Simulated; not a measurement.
# CaGe₂: crystal structure

CaGe₂, trigonal, space group R3̄m (No. 166), with a = 3.950 Å and c = 15.585 Å. Cell and atoms were relaxed with PBEsol.

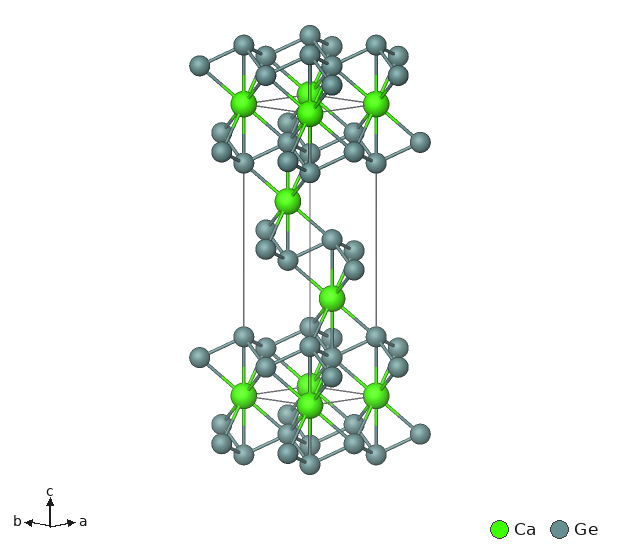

Atoms beyond the cell are drawn where they complete the neighbours of those inside.

## Read from the plot

1. How many Ge atoms surround each Ca, and how far away?
2. And seen from Ge: to which atoms is it bound?

## Answers

1. Eight Ge, 3.06–3.15 Å away.
2. To four Ca and three Ge.

Whether CaGe₂ takes this structure at room conditions isn't tested here.

The run (cell relaxation, PBEsol, CaGe2, 3 atoms, k-mesh 11×11×11, cutoff 420 eV) took 48 s on 1 thread of Arm Neoverse V1, shared host.
